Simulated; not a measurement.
# Charge state +3 of Ta_i (4-fold void) in LiTaO3 (R3c), part 2 of 2

One charge state (+3) of a self-interstitial in LiTaO3 (R3c), run in a cell of 80 host atoms with 1 Ta put in.

Plane-wave PAW DFT, PBEsol; relaxation and single points of a defect supercell at fixed charge in a uniform background.

So far: The structure; Relaxing the atoms, PBEsol.

### 3. Levels and charges at this geometry

Level of this step: plane-wave PAW DFT, PBEsol; single point of a charged defect supercell on the structure relaxed with PBEsol.

Defect states can disperse in a cell of this size, so the energy is taken again at a 2×2×2 shifted mesh, on the relaxed structure. This run also reports how far each state near the gap is spread.

The sampling is now a 2×2×2 shifted mesh.

Input file qp3.point/input.yaml:

```yaml
crystal:
  checkpoint: "../qp3.relax.run"
  host: checkpoint
total_charge: 3
basis:
  ecutwfc: 420
  xc_grid: 2
hamiltonian:
  xc: pbesol
kpoints:
  mp_grid: { grid: [2, 2, 2], shift: [0.5, 0.5, 0.5] }
scf:
  occupations: { method: fermi_dirac, width: 0.01 }
  max_iter: 100
output:
  forces: true
  eigenvalues: true
  charged_corrections:
    epsilon: [5.06, 5.06, 5.17]
    static_epsilon: [42.66, 42.66, 37.55]
    defect_position: [0.37181, 0.285581, 0.319469]
  eigenstates: { localisation: true }
  populations: true
checkpoint:
  read: "../qp3.relax.run"
  write: "../qp3.point.run"
  compress: false
  write_wavefunctions: false
  write_every: 100000
```

Started as:

```sh
$ dft run input.yaml --threads 4 --pin off --max-ram 14131MiB --backend cpu --events-out ev --progress --plain --runs-dir out
```

Numbers of over 12 decimals in the logs are rounded to 6 here.

Output:

```text
[...]
crystal.checkpoint: the structure is that of <dir>, a `relax` run, at its step 10: its result, under pbesol at a charge of 3 e; 81 atoms read, 0 with a starting moment; crystal.structure_sha256 for this input is
[...]
Crystal: 81 atoms, lattice volume = 840.170 Å³
Basis set: ecut = 420 eV, 16399 PW (Γ), exchange–correlation on 150×150×150 points (8 copies of the dense FFT grid, shifted against one another)
Bands: 358, of which v1, the nominal top of the filled ones, is band 277 counted from 1 (276 counted from 0)
Symmetry: 1 space group operations
[...]
k-points: 4 of 8 (time reversal used)
[...]
SCF iter   7: F=-197008.757221 eV  HF=-197008.757221 eV  |F-HF|=8.35e-9  |Δ(HF+E_count)|=   6.45e-8  Δρ=1.78e-6  dr2=2.93e-8  ethr=1.81e-11  ⟨swp⟩=5.0  Hψ=5341  notcnv=0
SCF 1 converged in 7 iterations: F = -197008.757221 eV  dr2 = 2.93e-8
[...]
SCF converged after 7 iterations
Free energy (F): -197008.757221 eV
[...]
Internal energy: -197008.757221 eV  (E = F + TS)
E sigma→0 (E₀):  -197008.757221 eV
Fermi energy:    11.455098 eV
[...]
--- Forces (eV/Å), atoms counted from 1 ---
  atom   1  Li     0.00004385    -0.00080127     0.01413037
  atom   2  Li    -0.00120921     0.00170713    -0.01494798
  [... 1 atom left out ...]
  atom   4  Ta    -0.00333836    -0.00588406     0.10450807
  atom   5  O      0.00364256     0.06458686     0.01890847
  [... 3 atoms left out ...]
  atom   9  O     -0.05313857    -0.02864147     0.02161618
  atom  10  O      0.05147622    -0.03455119     0.02228290
  [... 5 atoms left out ...]
  atom  16  O     -0.04740035    -0.02369874     0.02132343
  [... 10 atoms left out ...]
  atom  27  O      0.00382525     0.05530659     0.02335424
  [... 13 atoms left out ...]
  atom  41  Li    -0.00644471    -0.00419450     0.00831092
  [... 6 atoms left out ...]
  atom  48  O      0.04688976    -0.03085349     0.01980206
  [... 32 atoms left out ...]
  atom  81  Ta    -0.00303232    -0.00110568    -0.12644789
  max |Σ_I F_I| component: 8.29e-5 eV/Å
[...]
F Makov-Payne    = n/a  (the rows are of the electrons' constant alone; dft place-levels tells what screens the charge)
[...]
--- Band table (eV) ---
[...]
[... further k-points left out ...]
--- Löwdin populations: 81 sites ---
  site symbol       q [e]
     0     Li      2.2697
     1     Li      2.2889
  [... 1 atom left out ...]
     3     Ta     11.5387
     4      O      6.7081
  [... 3 atoms left out ...]
     8      O      6.7083
     9      O      6.7081
  [... 5 atoms left out ...]
    15      O      6.7213
  [... 10 atoms left out ...]
    26      O      6.7212
  [... 13 atoms left out ...]
    40     Li      2.2764
  [... 6 atoms left out ...]
    47      O      6.7214
  [... 32 atoms left out ...]
    80     Ta     11.7090
  spilling = 0.005098 (of n_electrons = 554.000000)
```

It took 84 s on 4 threads of Arm Neoverse V2, shared host; peak memory 5.3 GiB; 5.5 min of CPU time.

Under PBEsol at a 2×2×2 shifted mesh the largest force component on this structure is 0.13 eV/Å, so it isn't at rest in these settings.

States next to the filling edge at the first k-point, on the run's own zero (eigenstates.tsv). The participation number counts the atoms that a state is spread over, of 81; bands count from 0.

```tsv
spin	band	energy (eV)	occupation	participation	largest share on	share
both	271	7.927	2.00	33.8	O18	0.05
both	272	7.940	2.00	34.6	O19	0.06
both	273	7.980	2.00	25.7	O50	0.08
both	274	8.032	2.00	38.0	O15	0.05
both	275	8.034	2.00	36.4	O18	0.04
both	276	10.874	2.00	8.1	Ta81	0.26
both	277	12.020	0.00	28.7	Ta81	0.08
both	278	12.078	0.00	25.2	Ta4	0.11
both	279	12.121	0.00	30.3	Ta34	0.06
both	280	12.175	0.00	30.8	Ta3	0.06
both	281	12.242	0.00	25.3	Ta81	0.14
```

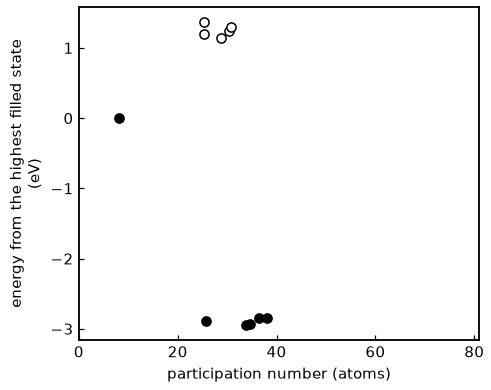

States next to the filling edge at the first k-point: energy against spread. Filled marks are occupied, open marks empty.

Under PBEsol at the first k-point of a 2×2×2 shifted mesh, the highest filled state is spread over 8 of 81 atoms, and the lowest empty one, 1.15 eV above it, is spread over 29 of 81 atoms.

Valence electrons by atom (Löwdin), nearest atoms first, with the excess over far atoms of the same element, which can also hold differences between inequivalent host sites (the log counts sites from 0):

```tsv
atom	distance from the centre (Å)	electrons	excess
Ta81	0.44	11.709	0.418
O48	1.73	6.721	0.016
O10	1.86	6.708	0.003
O5	1.87	6.708	0.003
O27	2.27	6.721	0.016
O16	2.33	6.721	0.016
O9	2.39	6.708	0.003
Li2	2.48	2.289	0.017
```

### 4. Outcome

| Item | Value |
| --- | --- |
| charge | +3 |
| total moment | none, the run has no spin polarisation |
| energy gained in the first finished relaxation of this state as set up | 13.55 eV, from the start as set up |
| largest displacement from the places given at the start | 0.63 Å |
| neighbours of Ta81 | O 2.03, O 2.03, O 2.03, O 2.06, O 2.06, O 2.06 Å |
| highest filled state at the first k-point | spread over 8 of 81 atoms |
| lowest empty state at the first k-point | 1.15 eV above it, spread over 29 of 81 atoms |

In words: At charge +3 the cell relaxes by 13.55 eV from its start (a figure that depends in part on that start) in its first finished relaxation; after the last one (PBEsol) atoms stand up to 0.63 Å from the places given at the start; at the first k-point the highest filled state is spread over 8 of 81 atoms and the lowest empty one lies 1.15 eV above it. The energy fell by 13.553 eV from the randomly displaced start; against the sites as typed, Li2 ends farthest off, by 0.63 Å, once the mean shift is taken out. What this leaves open: PBEsol makes the gap too small and tends to spread out bound carriers; spin–orbit coupling, which can matter with heavy atoms, is left out; force components of up to 0.13 eV/Å remain in a run at the final settings.

[Logs are printed without paths, hosts, clocks, repeated set-up lines and the standing remarks that a program may print on its own settings, such as how far it seeks lower states.]

[Hosts, paths, dates, database ids (printed as entryN), source tags and the programs' standing remarks are cut or masked in the printed files.]

[A defect's name tells the site on which it was built; relaxed atoms can leave that site.]

[For some hosts the program warned that the k-mesh of the response run may be too coarse for force constants and the static dielectric constant; such warnings are not shown here.]
